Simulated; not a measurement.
Run report: Ag, band-structure calculation

System: Ag (1 atom in the cell).
Method: DFT, PBE, PAW with the program's default frozen-core files, scalar-relativistic, no spin polarisation.

The structure derives from an entry of the Crystallography Open Database. It belongs to a series of runs on one base structure; here: PAW files in place of LAPW.

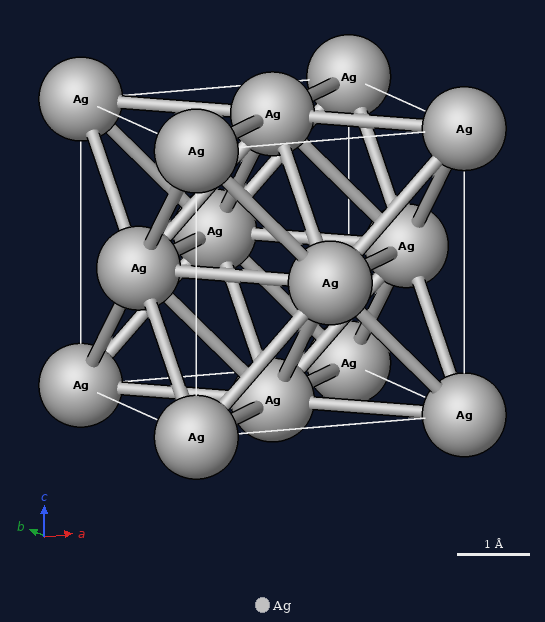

**Figure 1.** The input geometry (ball-and-stick view of the cell 4 times as large as that of the calculation, set on its symmetry axes, seen slightly off an axis). Near neighbours in the crystal (not all of them lie inside the picture): Ag has 12 Ag at 2.89 Å.

The input:
```yaml
crystal:
  lattice:
    - [0.0, 2.0431, 2.0431]
    - [2.0431, 0.0, 2.0431]
    - [2.0431, 2.0431, 0.0]
  atoms:
    - { symbol: Ag, position: [0.0, 0.0, 0.0] }
kpoints:
  mp_grid: { grid: [15, 15, 15] }
  band_path:
    path:
      - [0.0, 0.0, 0.0]
      - [0.5, 0.0, 0.5]
      - [0.625, 0.25, 0.625]
      - [0.375, 0.375, 0.75]
      - [0.0, 0.0, 0.0]
      - [0.5, 0.5, 0.5]
      - [0.5, 0.25, 0.75]
      - [0.5, 0.0, 0.5]
    npoints: 14
scf:
  occupations: { method: fermi_dirac, width: 0.05 }
hamiltonian:
  xc: pbe
  pseudopotentials: { kind: paw }
output:
  forces: true
  stress: true
  eigenvalues: true
  efg: { contact_densities: true }
  populations: true
  bader: true
  dos: { projected: true, de: 0.2, e_range: [-14, 8] }
  write_density: true
  write_potential: true
  elf: true
  volumetric_format: npy
```

Machine: 1 thread of Intel Xeon (Granite Rapids), 64 GiB of memory available, shared host.

Launch command:
```bash
dft run input.yaml --threads 1 --pin off --max-ram 3072MiB --backend cpu --events-out ev --progress --plain --runs-dir out
```

The program's output:
```
Ag: output.efg is read without spin–orbit coupling, which moves field gradients at and beside such atoms by some per cent and up to a factor of two; PAW files take it under magnetization.noncollinear and magnetization.spin_orbit
Engine: dft, x86_64-unknown-linux-gnu
Pseudopotentials: kind: paw
Pseudopotential: Ag, paw, valence charge 19, recommended cutoff 420 eV (normal), Ag.paw
Functional definition: PBE
  parameter kappa = 0.804
  parameter beta = 0.06672455060314922
  exchange = pbe_x(kappa = kappa, mu = beta*pi^2/3)
  correlation = pbe_c(beta = beta)
Crystal: 1 atoms, lattice volume = 17.057 Å³
Basis set: ecut = 420 eV, 331 PW (Γ), exchange–correlation on 40×40×40 points (8 copies of the dense FFT grid, shifted against one another)
Bands: 14, of which v1, the nominal top of the filled ones, is band 10 counted from 1 (9 counted from 0)
Symmetry: 48 space group operations
Space group: Fm-3m (ITA 225), of the structure as read, at distance tolerance 2.6e-5 Å
k-points: 120 of 3375
Non-local potential: Ag, projectors of the file, l = 0: 3, l = 1: 2, l = 2: 2, l = 3: 1
PAW form: soft (Blöchl's): semilocal exchange-correlation on the pseudo side does not see the compensation charge
PAW one-centre angular grid: Ag, 590 points (default); XC on 64 Gauss nodes
Initial density: superposition of atomic densities (neutral atoms: chi_scale 0, normalization atom), corrected by the library's trained network
Initial wavefunctions: pseudopotential atomic-orbital guess
Functional: x = pbe(κ = 0.804, μ = 0.2195149727645171), c = pbe(β = 0.06672455060314922)
SCF iter   1: F=—  HF=-7590.540405 eV  |F-HF|=—  |Δ(HF+E_count)|=         —  Δρ=8.87e-4  dr2=3.02e-5  ethr=1.77e-3  ⟨swp⟩=4.6  Hψ=8541  notcnv=0
preconditioner: auto → none  [metal: Δε(μ)=0.032 eV  Ē_g=16.243 eV  σ=0.050 eV  W_gap=0.16  n_scr=8 (ndim 8)  ℏωp=29.8 eV  f_vac=0.000  D(μ)=0.44/eV (n_scr^D=0)  sad-step TF]
SCF iter   2: F=—  HF=-7590.540607 eV  |F-HF|=—  |Δ(HF+E_count)|=   2.01e-4  Δρ=4.72e-4  dr2=6.93e-6  ethr=1.59e-7  ⟨swp⟩=2.2  Hψ=3786  notcnv=0
SCF iter   3: F=—  HF=-7590.540646 eV  |F-HF|=—  |Δ(HF+E_count)|=   3.96e-5  Δρ=7.91e-5  dr2=2.89e-7  ethr=3.65e-8  ⟨swp⟩=2.0  Hψ=2323  notcnv=0
iter 4 did not close the SCF: its close was put off for the readings that it lacked (scf_convergence_deferred on its scf_iter line)
SCF iter   4: F=-7590.540647 eV  HF=-7590.540647 eV  |F-HF|=9.99e-9  |Δ(HF+E_count)|=   1.04e-6  Δρ=1.50e-5  dr2=2.74e-8  ethr=1.52e-9  ⟨swp⟩=2.0  Hψ=2323  notcnv=0
iter 5 did not close the SCF: its close was put off for the readings that it lacked (scf_convergence_deferred on its scf_iter line)
SCF iter   5: F=-7590.540647 eV  HF=-7590.540647 eV  |F-HF|=2.57e-10  |Δ(HF+E_count)|=   3.23e-9  Δρ=2.26e-6  dr2=6.59e-10  ethr=1.44e-10  ⟨swp⟩=2.2  Hψ=2400  notcnv=0
SCF iter   6: F=-7590.540647 eV  HF=-7590.540647 eV  |F-HF|=1.27e-11  |Δ(HF+E_count)|=  9.91e-11  Δρ=4.68e-7  dr2=3.24e-11  ethr=3.47e-12  ⟨swp⟩=4.1  Hψ=7213  notcnv=0
SCF 1 converged in 6 iterations: F = -7590.540647 eV  dr2 = 3.24e-11
  greatest PAW one-centre occupation: 1.000 electrons in one spin orbital (limit 2), on the Ag atom at site 0 (counted from 0), in its partial waves of l = 0
```

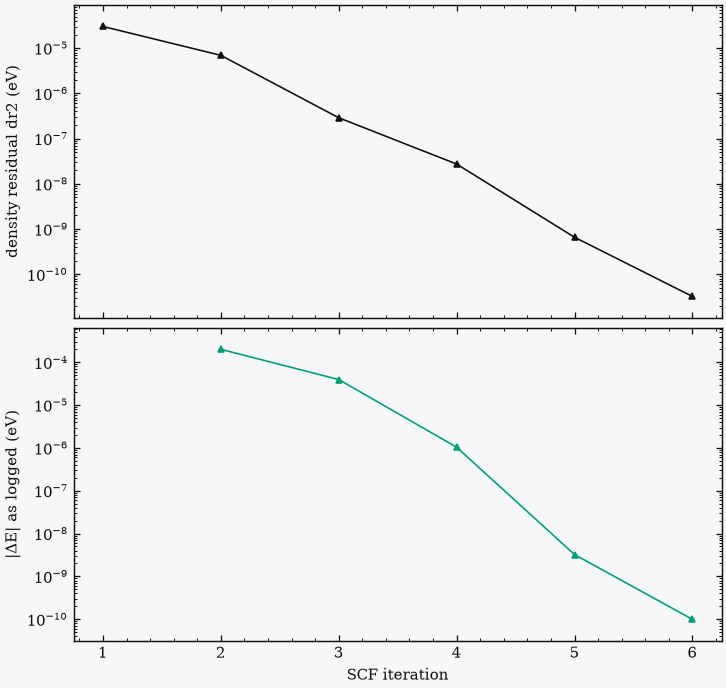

**Figure 2.** Convergence of the self-consistent field: density residual dr2 and size of the energy change against the SCF iteration. The residual falls at every step.

```
NSCF: frozen V_eff on 99 k-points
SCF converged after 6 iterations
Free energy (F): -7590.540647 eV
Harris-Foulkes:  -7590.540647 eV  (|F-HF|=1.27e-11)
Internal energy: -7590.537166 eV  (E = F + TS)
E sigma→0 (E₀):  -7590.538907 eV
Entropy (-TS):   -0.003481 eV (-3.481 meV/atom)
Fermi energy:    17.506203 eV
--- Per-component energies (eV) ---
  E_band       = -234.248951
  E_kinetic    = 527.534902
  E_local      = -2194.126026  (includes V_loc(G=0)·N_el)
  E_nonlocal   = 79.848442
  E_hartree    = 999.474120
  E_xc         = -185.086090
  E_vxc        = -235.204186  (∫ρ·V_xc dr)
  E_paw        = -3901.859580  (= ΣΔE_a)
  E_vpaw       = -411.250985  (= ΣTr[D̂ρ^β])
  E_aug_tail   = 0.000328  (compensation charges beyond the density's cutoff)
  E_ewald      = -2916.323262
  E_smearing   = -0.003481  (= −TS)
  E_closure    = 0.000000  (closes the sum)
  Σ components = -7590.540647   (vs F -7590.540647, Δ=0.00e0)
--- Forces (eV/Å), atoms counted from 1 ---
  atom   1  Ag    -0.00000000     0.00000000     0.00000000
  max |Σ_I F_I| component: 3.49e-32 eV/Å
--- Stress (GPa, compression-positive) ---
        4.562686       0.000000       0.000000
        0.000000       4.562686       0.000000
        0.000000      -0.000000       4.562686
  P = ⅓ Tr σ = 4.5627 GPa (45.627 kbar)
--- PAW observables at the nuclei: V_zz in 10²¹ V/m², potentials from the cell's mean, atoms counted from 1 ---
  atom   1  Ag V_zz =    +0.000000   η = 0.0000   by run symmetry: forbidden
            electrostatic potential = -7483.136125 V   contact ρ = 948414.714981 e/Å³
--- Band table (eV; the first three rows and the last of 120) ---
  k-point 0: bands = ["-74.6135", "-38.0044", "-38.0044", "-38.0044", "9.5776", "12.5682", "12.5682", "12.5682", "13.6059", "13.6059", "33.2415", "36.8200", "36.8200", "36.8200"]
  k-point 1: bands = ["-74.6127", "-38.0115", "-38.0054", "-38.0054", "9.7167", "12.5362", "12.6067", "12.6067", "13.5913", "13.5913", "33.2654", "35.7205", "36.8830", "36.8830"]
  k-point 2: bands = ["-74.6106", "-38.0316", "-38.0085", "-38.0085", "10.1103", "12.4732", "12.6991", "12.6991", "13.5705", "13.5705", "32.6262", "34.3028", "37.0245", "37.0245"]
  k-point 119: bands = ["-74.5907", "-38.1178", "-38.1104", "-38.0662", "11.6816", "12.1394", "12.4554", "13.6215", "14.5802", "22.9716", "22.9768", "24.6296", "26.1127", "38.8702"]
--- Löwdin populations: 1 site ---
  site symbol       q [e]
     0     Ag     18.8693
  spilling = 0.006880 (of n_electrons = 19.000000)
--- Bader charges: 1 site ---
  site symbol  charge [e]  shift [e]
     0     Ag      0.0000     0.0000
  estimated error of the sums over rays = 4.6e-7 e
```

File dos.tsv:
```
# E-E_F[eV]	g_bin_mean(E)[states/eV]	N(E)
# format = dft-dos/2
# fermi_ev = 17.506203
# fermi_mp_grid = 15 15 15
# fermi_mp_shift = 0 0 0
# tetrahedron_fermi_ev = 17.421761
# g_bin_mean(E): the states in a bin one row spacing wide, centred on E, divided by that spacing. States that the method places at a single energy (under output.dos.method: tetrahedron, those of a tetrahedron whose four corners have one energy) are counted whole in the row whose bin holds that energy (on the edge of two bins, in the lower row). The sum of g_bin_mean over a run of rows, times the row spacing, is the number of states from half a spacing under the first of them to half a spacing over the last (a plain sum, not the trapezoid rule).
-14.000000	0.000000e0	8.000000e0
-13.800000	0.000000e0	8.000000e0
-13.600000	0.000000e0	8.000000e0
-13.400000	0.000000e0	8.000000e0
-13.200000	0.000000e0	8.000000e0
-13.000000	0.000000e0	8.000000e0
-12.800000	0.000000e0	8.000000e0
-12.600000	0.000000e0	8.000000e0
-12.400000	0.000000e0	8.000000e0
-12.200000	0.000000e0	8.000000e0
-12.000000	0.000000e0	8.000000e0
-11.800000	0.000000e0	8.000000e0
-11.600000	0.000000e0	8.000000e0
-11.400000	0.000000e0	8.000000e0
-11.200000	0.000000e0	8.000000e0
-11.000000	0.000000e0	8.000000e0
-10.800000	0.000000e0	8.000000e0
-10.600000	0.000000e0	8.000000e0
-10.400000	0.000000e0	8.000000e0
-10.200000	0.000000e0	8.000000e0
-10.000000	0.000000e0	8.000000e0
-9.800000	0.000000e0	8.000000e0
-9.600000	0.000000e0	8.000000e0
-9.400000	0.000000e0	8.000000e0
-9.200000	0.000000e0	8.000000e0
-9.000000	0.000000e0	8.000000e0
-8.800000	0.000000e0	8.000000e0
-8.600000	0.000000e0	8.000000e0
-8.400000	0.000000e0	8.000000e0
-8.200000	0.000000e0	8.000000e0
-8.000000	7.737032e-5	8.000000e0
-7.800000	2.476931e-2	8.001404e0
-7.600000	5.232518e-2	8.009535e0
-7.400000	7.241314e-2	8.022256e0
-7.200000	9.298053e-2	8.038645e0
-7.000000	1.163058e-1	8.059497e0
-6.800000	1.480293e-1	8.085613e0
-6.600000	2.474591e-1	8.119357e0
-6.400000	1.409438e0	8.252700e0
-6.200000	2.548548e0	8.657909e0
-6.000000	3.694783e0	9.337107e0
-5.800000	2.929137e0	9.990125e0
-5.600000	1.988495e0	1.047397e1
-5.400000	2.505807e0	1.091069e1
-5.200000	2.491538e0	1.144190e1
-5.000000	2.532622e0	1.192046e1
-4.800000	3.884840e0	1.247424e1
-4.600000	3.901334e0	1.342429e1
-4.400000	2.223861e0	1.393686e1
-4.200000	2.948348e0	1.447245e1
-4.000000	3.165434e0	1.508169e1
-3.800000	3.053114e0	1.573172e1
-3.600000	2.617860e0	1.626818e1
-3.400000	2.628099e0	1.678335e1
-3.200000	4.196179e0	1.739650e1
-3.000000	2.194893e0	1.817529e1
-2.800000	2.179140e-1	1.835539e1
-2.600000	2.255645e-1	1.839967e1
-2.400000	2.302215e-1	1.844561e1
-2.200000	2.142078e-1	1.849001e1
-2.000000	2.152327e-1	1.853273e1
-1.800000	2.207733e-1	1.857628e1
-1.600000	2.275696e-1	1.862110e1
-1.400000	2.348989e-1	1.866734e1
-1.200000	2.348581e-1	1.871459e1
-1.000000	2.374966e-1	1.876157e1
-0.800000	2.474924e-1	1.880985e1
-0.600000	2.630679e-1	1.886098e1
-0.400000	2.704875e-1	1.891459e1
-0.200000	2.702495e-1	1.896867e1
0.000000	2.754619e-1	1.902326e1
0.200000	2.718818e-1	1.907820e1
0.400000	2.667229e-1	1.913197e1
0.600000	2.651611e-1	1.918508e1
0.800000	2.648848e-1	1.923808e1
1.000000	2.653246e-1	1.929108e1
1.200000	2.677927e-1	1.934430e1
1.400000	2.688551e-1	1.939822e1
1.600000	2.741648e-1	1.945176e1
1.800000	2.603114e-1	1.950593e1
2.000000	2.525834e-1	1.955742e1
2.200000	2.365651e-1	1.960642e1
2.400000	2.233905e-1	1.965230e1
2.600000	2.191054e-1	1.969612e1
2.800000	2.134877e-1	1.973949e1
3.000000	2.118307e-1	1.978237e1
3.200000	1.852797e-1	1.982247e1
3.400000	1.661349e-1	1.985722e1
3.600000	2.125694e-1	1.989166e1
3.800000	3.174056e-1	1.994782e1
4.000000	3.119151e-1	2.000977e1
4.200000	3.247664e-1	2.007620e1
4.400000	3.012852e-1	2.013893e1
4.600000	2.684324e-1	2.019373e1
4.800000	3.062197e-1	2.024934e1
5.000000	3.620176e-1	2.031773e1
5.200000	3.200997e-1	2.038695e1
5.400000	3.209663e-1	2.044986e1
5.600000	3.272001e-1	2.051577e1
5.800000	2.898752e-1	2.057778e1
6.000000	2.723779e-1	2.063353e1
6.200000	2.683355e-1	2.068746e1
6.400000	2.783737e-1	2.074131e1
6.600000	3.276898e-1	2.080195e1
6.800000	3.799746e-1	2.087307e1
7.000000	3.469393e-1	2.094696e1
7.200000	3.995962e-1	2.101897e1
7.400000	4.258373e-1	2.110262e1
7.600000	4.277804e-1	2.118922e1
7.800000	4.231072e-1	2.127324e1
8.000000	4.331260e-1	2.135955e1
```

File populations.tsv:
```
# site	symbol	l	j	q
# orbitals = lowdin
# n_electrons = 19.000000
# spilling = 0.006880
0	Ag	0_4S	-	1.992628
0	Ag	0_5S	-	1.015912
0	Ag	1_4P	-	5.998285
0	Ag	2_4D	-	9.862464
```

File rho_z.tsv:
```
# z_ang	rho[e/angstrom^3]
# format = dft-planar-average/11
# lattice	0.000000000	2.043100000	2.043100000
# lattice	2.043100000	0.000000000	2.043100000
# lattice	2.043100000	2.043100000	0.000000000
# sites	1
# site	47	0.000000000	0.000000000	0.000000000
0.000000	2.625453e0
0.144469	2.501884e0
0.288938	2.166014e0
0.433407	1.705906e0
0.577876	1.226827e0
0.722345	8.158507e-1
0.866814	5.195249e-1
1.011283	3.402299e-1
1.155752	2.480215e-1
1.300221	2.057390e-1
1.444690	1.929911e-1
1.589159	2.057390e-1
1.733628	2.480215e-1
1.878097	3.402299e-1
2.022566	5.195249e-1
2.167035	8.158507e-1
2.311504	1.226827e0
2.455973	1.705906e0
2.600442	2.166014e0
2.744911	2.501884e0
```

File v_z.tsv:
```
# z_ang	v_es[eV]	v_tot[eV]
# format = dft-planar-average/11
# xc	pbe
# density_cutoff_ev	1680
# datasets	Ag=:simpson_from_first_knot:soft
# lattice	0.000000000	2.043100000	2.043100000
# lattice	2.043100000	0.000000000	2.043100000
# lattice	2.043100000	2.043100000	0.000000000
# sites	1
# site	47	0.000000000	0.000000000	0.000000000
0.000000	4.723984e0	-1.025105e1
0.144469	5.015615e0	-9.815738e0
0.288938	5.876128e0	-8.542131e0
0.433407	7.254092e0	-6.520892e0
0.577876	9.051578e0	-3.908601e0
0.722345	1.111790e1	-9.307680e-1
0.866814	1.326679e1	2.147964e0
1.011283	1.527856e1	5.003342e0
1.155752	1.688530e1	7.267813e0
1.300221	1.782900e1	8.636355e0
1.444690	1.810216e1	9.060974e0
1.589159	1.782900e1	8.636355e0
1.733628	1.688530e1	7.267813e0
1.878097	1.527856e1	5.003342e0
2.022566	1.326679e1	2.147964e0
2.167035	1.111790e1	-9.307680e-1
2.311504	9.051578e0	-3.908601e0
2.455973	7.254092e0	-6.520892e0
2.600442	5.876128e0	-8.542131e0
2.744911	5.015615e0	-9.815738e0
```

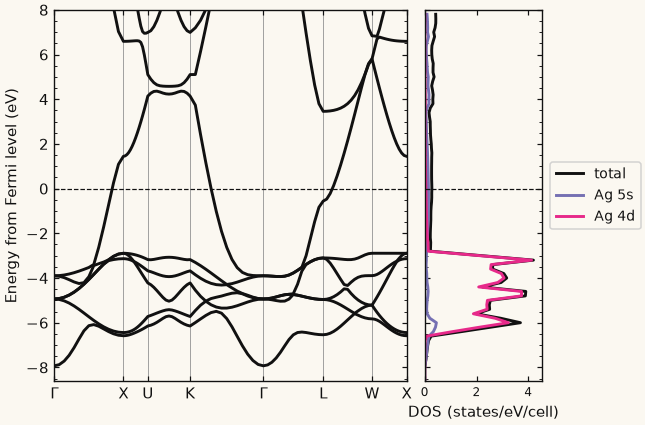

**Figure 3.** Band structure along Γ–X–U–K–Γ–L–W–X and density of states (projected on Löwdin-orthogonalised atomic shells), with energies from the Fermi level. Bands cross the Fermi level: a metal at this level of theory.

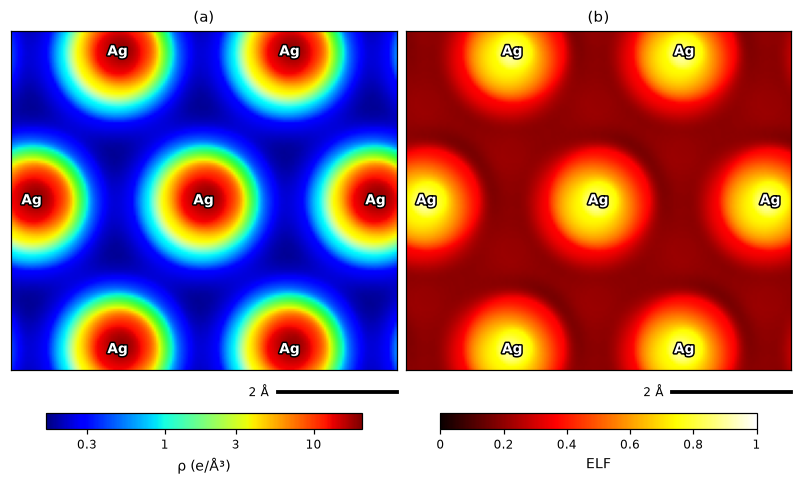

**Figure 4.** (a) valence electron density; (b) electron localisation function on the (111) plane of the conventional cell. Atoms in the plane: Ag. Ag–Ag (2.89 Å): the density is about 0.22 e/Å³ at the midpoint; the ELF is about 0.15 at the midpoint (no shared electron pair). Away from the nuclei the density in this plane falls to 0.16 e/Å³ at its lowest. The strong features right at Ag lie inside the PAW spheres (semicore, d or f shells) and say nothing about bonding. In a PAW calculation such maps are meaningful between the atoms, not at the nuclei.

Key numbers:

- outcome: converged
- space group (tolerance 0.01 Å): Fm-3m (225)
- electrons treated: 19
- free energy: −7590.5406 eV
- Fermi energy: 17.506 eV
- pressure: 4.56 GPa
- field gradient V_zz (10²¹ V/m²): zero at all sites
- electronic character: metal
- largest force (length of the vector): under 0.001 eV/Å
- wall time: 3 s
- peak memory: 0.38 GiB

Remarks:

Warnings of the run: the field gradients leave out spin–orbit coupling.
